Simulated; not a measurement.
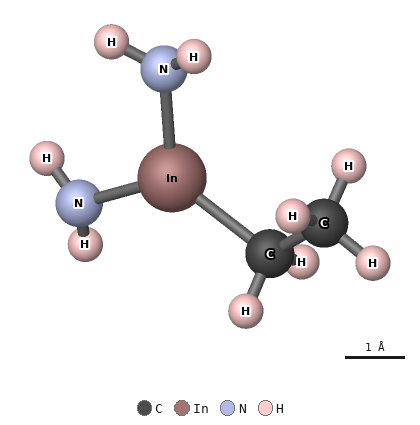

**Figure 1.** The input geometry (ball-and-stick view, seen at a tilt). Sticks mark near contacts. Bond lengths as drawn: C–C 1.52 Å, C–H 1.09 to 1.10 Å, C–In 2.15 Å, H–N 1.01 Å and In–N 2.03 Å.

# C2H9InN2: molecular dynamics (part 1 of 2)

- system: C2H9InN2
- method: UKS r2SCAN/def2-SVP

The geometry comes from this level: PBE0-D4/def2-TZVP.

## Input file
```yaml
crystal:
  periodic: [false, false, false]
  atoms:
    - {symbol: C, position_ang: [0.007046, 2.163306, 0.514162]}
    - {symbol: C, position_ang: [-0.690816, 0.872303, 0.922216]}
    - {symbol: In, position_ang: [-0.035566, -0.858753, -0.176608]}
    - {symbol: N, position_ang: [-0.879252, -2.701471, -0.126928]}
    - {symbol: N, position_ang: [1.556537, -0.776468, -1.431020]}
    - {symbol: H, position_ang: [1.089167, 2.103394, 0.655676]}
    - {symbol: H, position_ang: [-0.349047, 3.015696, 1.102373]}
    - {symbol: H, position_ang: [-0.165475, 2.404557, -0.537954]}
    - {symbol: H, position_ang: [-0.530937, 0.661252, 1.983116]}
    - {symbol: H, position_ang: [-1.772899, 0.951199, 0.787939]}
    - {symbol: H, position_ang: [-1.419984, -2.971022, 0.680806]}
    - {symbol: H, position_ang: [-0.325145, -3.488473, -0.430614]}
    - {symbol: H, position_ang: [1.667837, -1.488383, -2.136981]}
    - {symbol: H, position_ang: [1.848546, 0.112862, -1.806173]}
basis:
  gaussian: {orbitals: def2-SVP}
magnetization: {spin_polarized: true, initial_magnetization: 0}
hamiltonian: {xc: {name: r2SCAN}}
md: {timestep: 2 fs, n_steps: 50, ensemble: nve, temperature: 1000, initial_velocities: maxwell_boltzmann, seed: 6}
```

Launch command:
```bash
dft run in.yaml --threads 4 --pin off --events-out ev --progress --plain --max-ram 11315MiB
```

## Log
```
Functional definition: r2SCAN
  name "r2SCAN"
  cite "Furness, Kaplan, Ning, Perdew & Sun, J. Phys. Chem. Lett. 11, 8208 (2020) doi:10.1021/acs.jpclett.0c02405"
  cite "Furness, Kaplan, Ning, Perdew & Sun, J. Phys. Chem. Lett. 11, 9248 (2020) doi:10.1021/acs.jpclett.0c03077"
  parent r2scan
  parameter k0 = 0.174
  parameter k1 = 0.065
  parameter a1 = 4.9479
  exchange = r2scan_x(k0 = k0, k1 = k1, a1 = a1)
  correlation = r2scan_c
1498 factors; their error is unknown
mean field evaluation 1: about -10346.9873 eV, gradient 7.0e1 eV
mean field evaluation 2: about -10297.4267 eV, gradient 1.1e2 eV
mean field evaluation 4: about -10368.7359 eV, gradient 1.2e1 eV
mean field evaluation 8: about -10369.4459 eV, gradient 1.0e-1 eV
mean field evaluation 16: about -10369.3958 eV, gradient 1.3e-3 eV
mean field -10369.39580485 eV, -381.0682671993 hartree, gradient 6.8e-6 eV, S^2 0.000000; 0 other end points of the search recorded, 0 dependent functions left out
the calculation of the forces begins
reference -10369.39582362 eV, -381.0682678892 hartree; 28, 28 occupied and 99, 99 virtual orbitals, 1498 factors
md step     0: t =     0.00 fs  T =  1000.0 K  F+E_penalty+E_count = -10369.39580485 eV  E_kin = 1.551120 eV  conserved = -10367.84468486 eV  (34 SCF iters)
these checks for a lower state are left out or cut short: starts, cluster_reference, orbital_swaps, neighbouring_geometries, increment
1498 factors; their error is unknown
mean field -10368.89114983 eV, -381.0497214693 hartree, gradient 9.4e-6 eV, S^2 0.000000; 0 other end points of the search recorded, 0 dependent functions left out
the calculation of the forces begins
reference -10368.89116860 eV, -381.0497221592 hartree; 28, 28 occupied and 99, 99 virtual orbitals, 1498 factors
md step     1: t =     2.00 fs  T =   783.2 K  F+E_penalty+E_count = -10368.89114983 eV  E_kin = 1.214794 eV  conserved = -10367.67635614 eV  (34 SCF iters)
[... from here on the SCF iterations and repeated set-up lines of each step are left out, up to the last step ...]
md step     2: t =     4.00 fs  T =   662.3 K  F+E_penalty+E_count = -10368.79042747 eV  E_kin = 1.027262 eV  conserved = -10367.76316543 eV  (34 SCF iters)
md step     3: t =     6.00 fs  T =   441.0 K  F+E_penalty+E_count = -10368.37785164 eV  E_kin = 0.684026 eV  conserved = -10367.69382612 eV  (34 SCF iters)
md step     4: t =     8.00 fs  T =   495.2 K  F+E_penalty+E_count = -10368.49273206 eV  E_kin = 0.768160 eV  conserved = -10367.72457240 eV  (34 SCF iters)
md step     5: t =    10.00 fs  T =   617.0 K  F+E_penalty+E_count = -10368.68945339 eV  E_kin = 0.957109 eV  conserved = -10367.73234452 eV  (35 SCF iters)
md step     6: t =    12.00 fs  T =   659.6 K  F+E_penalty+E_count = -10368.78906202 eV  E_kin = 1.023115 eV  conserved = -10367.76594676 eV  (33 SCF iters)
md step     7: t =    14.00 fs  T =   594.4 K  F+E_penalty+E_count = -10368.67468804 eV  E_kin = 0.921940 eV  conserved = -10367.75274853 eV  (34 SCF iters)
md step     8: t =    16.00 fs  T =   526.8 K  F+E_penalty+E_count = -10368.56747632 eV  E_kin = 0.817175 eV  conserved = -10367.75030179 eV  (34 SCF iters)
md step     9: t =    18.00 fs  T =   454.6 K  F+E_penalty+E_count = -10368.44090125 eV  E_kin = 0.705069 eV  conserved = -10367.73583272 eV  (35 SCF iters)
md step    10: t =    20.00 fs  T =   552.8 K  F+E_penalty+E_count = -10368.64677733 eV  E_kin = 0.857482 eV  conserved = -10367.78929512 eV  (34 SCF iters)
md step    11: t =    22.00 fs  T =   538.7 K  F+E_penalty+E_count = -10368.56438858 eV  E_kin = 0.835566 eV  conserved = -10367.72882214 eV  (35 SCF iters)
md step    12: t =    24.00 fs  T =   537.6 K  F+E_penalty+E_count = -10368.58536487 eV  E_kin = 0.833881 eV  conserved = -10367.75148403 eV  (34 SCF iters)
md step    13: t =    26.00 fs  T =   595.1 K  F+E_penalty+E_count = -10368.70129740 eV  E_kin = 0.923031 eV  conserved = -10367.77826616 eV  (35 SCF iters)
md step    14: t =    28.00 fs  T =   519.8 K  F+E_penalty+E_count = -10368.48998476 eV  E_kin = 0.806336 eV  conserved = -10367.68364890 eV  (35 SCF iters)
md step    15: t =    30.00 fs  T =   684.8 K  F+E_penalty+E_count = -10368.87319005 eV  E_kin = 1.062259 eV  conserved = -10367.81093058 eV  (36 SCF iters)
md step    16: t =    32.00 fs  T =   633.4 K  F+E_penalty+E_count = -10368.71698807 eV  E_kin = 0.982536 eV  conserved = -10367.73445169 eV  (35 SCF iters)
md step    17: t =    34.00 fs  T =   663.7 K  F+E_penalty+E_count = -10368.80586904 eV  E_kin = 1.029439 eV  conserved = -10367.77643014 eV  (35 SCF iters)
md step    18: t =    36.00 fs  T =   600.7 K  F+E_penalty+E_count = -10368.71723317 eV  E_kin = 0.931731 eV  conserved = -10367.78550266 eV  (34 SCF iters)
md step    19: t =    38.00 fs  T =   467.1 K  F+E_penalty+E_count = -10368.48246964 eV  E_kin = 0.724495 eV  conserved = -10367.75797419 eV  (36 SCF iters)
md step    20: t =    40.00 fs  T =   508.0 K  F+E_penalty+E_count = -10368.57069378 eV  E_kin = 0.787927 eV  conserved = -10367.78276644 eV  (36 SCF iters)
md step    21: t =    42.00 fs  T =   467.9 K  F+E_penalty+E_count = -10368.48616194 eV  E_kin = 0.725772 eV  conserved = -10367.76039022 eV  (37 SCF iters)
md step    22: t =    44.00 fs  T =   488.3 K  F+E_penalty+E_count = -10368.55451188 eV  E_kin = 0.757369 eV  conserved = -10367.79714255 eV  (36 SCF iters)
md step    23: t =    46.00 fs  T =   483.6 K  F+E_penalty+E_count = -10368.50699829 eV  E_kin = 0.750075 eV  conserved = -10367.75692368 eV  (36 SCF iters)
md step    24: t =    48.00 fs  T =   430.9 K  F+E_penalty+E_count = -10368.41710120 eV  E_kin = 0.668397 eV  conserved = -10367.74870404 eV  (37 SCF iters)
md step    25: t =    50.00 fs  T =   464.5 K  F+E_penalty+E_count = -10368.46551842 eV  E_kin = 0.720492 eV  conserved = -10367.74502640 eV  (35 SCF iters)
md step    26: t =    52.00 fs  T =   588.5 K  F+E_penalty+E_count = -10368.69610961 eV  E_kin = 0.912864 eV  conserved = -10367.78324600 eV  (36 SCF iters)
md step    27: t =    54.00 fs  T =   598.5 K  F+E_penalty+E_count = -10368.64262134 eV  E_kin = 0.928347 eV  conserved = -10367.71427477 eV  (36 SCF iters)
md step    28: t =    56.00 fs  T =   640.9 K  F+E_penalty+E_count = -10368.77109884 eV  E_kin = 0.994184 eV  conserved = -10367.77691523 eV  (36 SCF iters)
md step    29: t =    58.00 fs  T =   510.5 K  F+E_penalty+E_count = -10368.51750966 eV  E_kin = 0.791832 eV  conserved = -10367.72567802 eV  (35 SCF iters)
md step    30: t =    60.00 fs  T =   521.5 K  F+E_penalty+E_count = -10368.55768588 eV  E_kin = 0.808857 eV  conserved = -10367.74882877 eV  (35 SCF iters)
md step    31: t =    62.00 fs  T =   520.0 K  F+E_penalty+E_count = -10368.54016575 eV  E_kin = 0.806571 eV  conserved = -10367.73359508 eV  (36 SCF iters)
md step    32: t =    64.00 fs  T =   542.0 K  F+E_penalty+E_count = -10368.58037442 eV  E_kin = 0.840679 eV  conserved = -10367.73969513 eV  (36 SCF iters)
md step    33: t =    66.00 fs  T =   598.7 K  F+E_penalty+E_count = -10368.69274192 eV  E_kin = 0.928637 eV  conserved = -10367.76410498 eV  (35 SCF iters)
md step    34: t =    68.00 fs  T =   560.0 K  F+E_penalty+E_count = -10368.60527996 eV  E_kin = 0.868658 eV  conserved = -10367.73662153 eV  (34 SCF iters)
md step    35: t =    70.00 fs  T =   567.1 K  F+E_penalty+E_count = -10368.63739199 eV  E_kin = 0.879702 eV  conserved = -10367.75769019 eV  (34 SCF iters)
md step    36: t =    72.00 fs  T =   548.6 K  F+E_penalty+E_count = -10368.61538731 eV  E_kin = 0.850990 eV  conserved = -10367.76439713 eV  (35 SCF iters)
md step    37: t =    74.00 fs  T =   514.2 K  F+E_penalty+E_count = -10368.55171241 eV  E_kin = 0.797563 eV  conserved = -10367.75414939 eV  (35 SCF iters)
md step    38: t =    76.00 fs  T =   496.3 K  F+E_penalty+E_count = -10368.51725793 eV  E_kin = 0.769895 eV  conserved = -10367.74736334 eV  (35 SCF iters)
md step    39: t =    78.00 fs  T =   502.9 K  F+E_penalty+E_count = -10368.54328666 eV  E_kin = 0.780119 eV  conserved = -10367.76316813 eV  (35 SCF iters)
md step    40: t =    80.00 fs  T =   498.1 K  F+E_penalty+E_count = -10368.51355422 eV  E_kin = 0.772607 eV  conserved = -10367.74094770 eV  (35 SCF iters)
md step    41: t =    82.00 fs  T =   518.9 K  F+E_penalty+E_count = -10368.53800370 eV  E_kin = 0.804858 eV  conserved = -10367.73314597 eV  (35 SCF iters)
md step    42: t =    84.00 fs  T =   511.8 K  F+E_penalty+E_count = -10368.53829498 eV  E_kin = 0.793937 eV  conserved = -10367.74435781 eV  (35 SCF iters)
md step    43: t =    86.00 fs  T =   426.8 K  F+E_penalty+E_count = -10368.37577283 eV  E_kin = 0.662063 eV  conserved = -10367.71370948 eV  (34 SCF iters)
md step    44: t =    88.00 fs  T =   413.8 K  F+E_penalty+E_count = -10368.39596362 eV  E_kin = 0.641887 eV  conserved = -10367.75407696 eV  (35 SCF iters)
md step    45: t =    90.00 fs  T =   332.1 K  F+E_penalty+E_count = -10368.21176845 eV  E_kin = 0.515125 eV  conserved = -10367.69664312 eV  (35 SCF iters)
md step    46: t =    92.00 fs  T =   377.7 K  F+E_penalty+E_count = -10368.35052252 eV  E_kin = 0.585808 eV  conserved = -10367.76471405 eV  (36 SCF iters)
md step    47: t =    94.00 fs  T =   433.1 K  F+E_penalty+E_count = -10368.40165838 eV  E_kin = 0.671768 eV  conserved = -10367.72989005 eV  (35 SCF iters)
md step    48: t =    96.00 fs  T =   538.2 K  F+E_penalty+E_count = -10368.59452497 eV  E_kin = 0.834857 eV  conserved = -10367.75966775 eV  (35 SCF iters)
md step    49: t =    98.00 fs  T =   540.6 K  F+E_penalty+E_count = -10368.60234767 eV  E_kin = 0.838459 eV  conserved = -10367.76388891 eV  (35 SCF iters)
these checks for a lower state are left out or cut short: starts, cluster_reference, orbital_swaps, neighbouring_geometries, increment
1498 factors; their error is unknown
mean field -10368.56154314 eV, -381.0376086470 hartree, gradient 1.1e-5 eV, S^2 0.000000; 0 other end points of the search recorded, 0 dependent functions left out
the calculation of the forces begins
reference -10368.56156234 eV, -381.0376093525 hartree; 28, 28 occupied and 99, 99 virtual orbitals, 1498 factors
1498 factors; their error is unknown
mean field evaluation 416: about -10265.9784 eV, gradient 1.2e2 eV
mean field -10368.56154314 eV, -381.0376086470 hartree, gradient 1.5e-5 eV, S^2 0.000000; 1 other end points of the search recorded, 0 dependent functions left out
the calculation of the forces begins
reference -10368.56156234 eV, -381.0376093525 hartree; 28, 28 occupied and 99, 99 virtual orbitals, 1498 factors
md step    50: t =   100.00 fs  T =   527.6 K  F+E_penalty+E_count = -10368.56154314 eV  E_kin = 0.818420 eV  conserved = -10367.74312275 eV  (35 SCF iters)
```

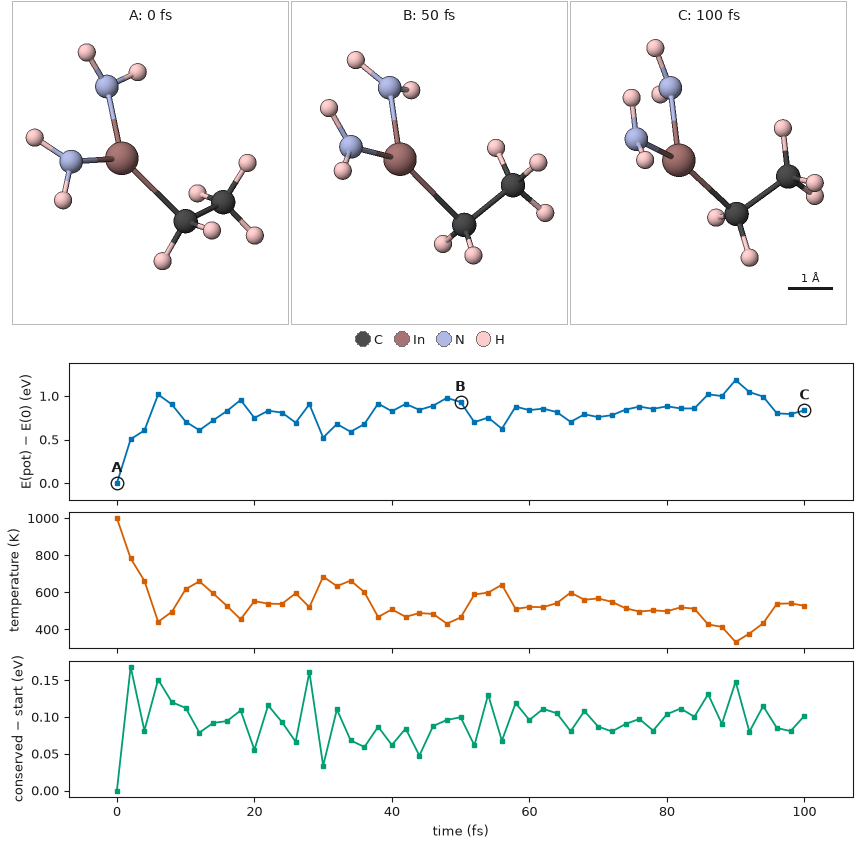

**Figure 2.** Frames of the molecular dynamics (ball-and-stick, seen at a tilt) above the curves, on which the letters mark them. The trajectory kept here has 51 frames over 100 fs. The temperature starts at 1000 K, ranges from 332 to 1000 K and averages 511 K over the second half. The potential energy ends 0.834 eV above its first value. The conserved quantity stays within 0.17 eV. After an unweighted best fit of the last frame on the first, the root-mean-square displacement is 1.03 Å, and H6 has moved furthest (1.79 Å).

```
Total energy: -10368.56156234 eV, -381.0376093525 hartree
Atom 0 at    -0.253279     2.010483    -0.022649 Å, force    -2.442371     1.812304    -0.869307 eV/Å
Atom 1 at    -0.168547     0.969393     1.041771 Å, force    -0.437147    -0.530695     0.558525 eV/Å
Atom 2 at    -0.066379    -0.882452    -0.056098 Å, force     0.097067    -1.456324    -1.027502 eV/Å
Atom 3 at    -0.964352    -2.732837    -0.709386 Å, force    -0.844490     2.032249     3.894240 eV/Å
Atom 4 at     1.633607    -0.547034    -1.269914 Å, force     0.126365     0.025358     0.371686 eV/Å
Atom 5 at     0.254713     1.845092    -1.015884 Å, force     0.085723     0.032118     1.068519 eV/Å
Atom 6 at     0.009268     3.023835     0.446140 Å, force    -0.194021    -0.905488    -0.913201 eV/Å
Atom 7 at    -1.380580     2.041582    -0.271982 Å, force     1.341190     0.501410    -0.096519 eV/Å
Atom 8 at     0.812462     1.080019     1.471249 Å, force     0.726724    -0.360167     0.921573 eV/Å
Atom 9 at    -0.977679     1.113616     1.815424 Å, force     0.818517    -0.299640    -0.551398 eV/Å
Atom 10 at    -1.955223    -2.981491    -0.523559 Å, force     0.992983     0.292636    -0.619043 eV/Å
Atom 11 at    -0.597017    -2.922447    -1.578438 Å, force     0.554997    -0.899684    -2.772584 eV/Å
Atom 12 at     1.863796    -1.084584    -2.114242 Å, force    -0.015196     0.068838     0.501666 eV/Å
Atom 13 at     2.512491    -0.203275    -0.830494 Å, force    -0.810342    -0.312917    -0.466656 eV/Å
Dipole moment:    -0.120188     0.098307     0.095118 e Å
```

## Trajectory as extended XYZ (Å, eV, eV/Å), 15 of the 51 frames kept, from step=0 to step=50
```
14
Properties=species:S:1:pos:R:3:forces:R:3 step=0 time_fs=0.0 energy=-10369.39581 temperature=1000.0
C     0.0070    2.1633    0.5142   -0.0939  -0.1928   0.0487
C    -0.6908    0.8723    0.9222    0.1403   0.1149  -0.1176
In   -0.0356   -0.8588   -0.1766   -0.0419   0.0773   0.0598
N    -0.8793   -2.7015   -0.1269   -0.1016   0.1608  -0.1830
N     1.5565   -0.7765   -1.4310    0.0304  -0.0600   0.2552
H     1.0892    2.1034    0.6557    0.3173  -0.0013   0.0401
H    -0.3490    3.0157    1.1024   -0.0908   0.2559   0.1617
H    -0.1655    2.4046   -0.5380   -0.0449   0.0856  -0.3025
H    -0.5309    0.6613    1.9831    0.0422  -0.0757   0.3288
H    -1.7729    0.9512    0.7879   -0.3389   0.0108  -0.0377
H    -1.4200   -2.9710    0.6808   -0.2035  -0.1308   0.2888
H    -0.3251   -3.4885   -0.4306    0.1911  -0.3138  -0.0962
H     1.6678   -1.4884   -2.1370    0.0615  -0.2507  -0.2846
H     1.8485    0.1129   -1.8062    0.1327   0.3199  -0.1616
14
Properties=species:S:1:pos:R:3:forces:R:3 step=4 time_fs=8.0 energy=-10368.49273 temperature=495.2
C    -0.0623    2.1809    0.4722    2.5207   1.1342  -1.9912
C    -0.5500    0.8755    0.8973   -4.1932  -0.6112  -1.2939
In   -0.0471   -0.8695   -0.1601    0.7029   1.2419  -0.3974
N    -0.8820   -2.6571   -0.2310   -0.7013  -2.7689   1.7725
N     1.5333   -0.7226   -1.4004    0.1903  -0.0079   0.0218
H     1.0151    1.9518    0.5195    0.5947   1.1829   0.2121
H    -0.2969    3.0725    1.1308    0.0074  -0.7246  -0.7781
H    -0.1255    2.3794   -0.6807   -0.6201   0.0333   1.9452
H    -0.2770    0.5802    1.8654    0.3635  -0.0784   2.1476
H    -1.6887    0.8765    0.8270    0.8001  -0.2809   0.5693
H    -1.2498   -3.0037    0.6978   -0.1475   0.9062  -1.0143
H    -0.2025   -3.4207   -0.3408    0.1743   0.2469  -0.7243
H     1.7777   -1.5815   -1.8568    0.3201  -0.4666  -0.5111
H     1.9073    0.0586   -1.9224   -0.0119   0.1932   0.0417
```

The run behind this (14 atoms in its input) took 4.4 min on 4 threads of Arm Neoverse V1. The host was shared, so the time is rough. The program was a development build.
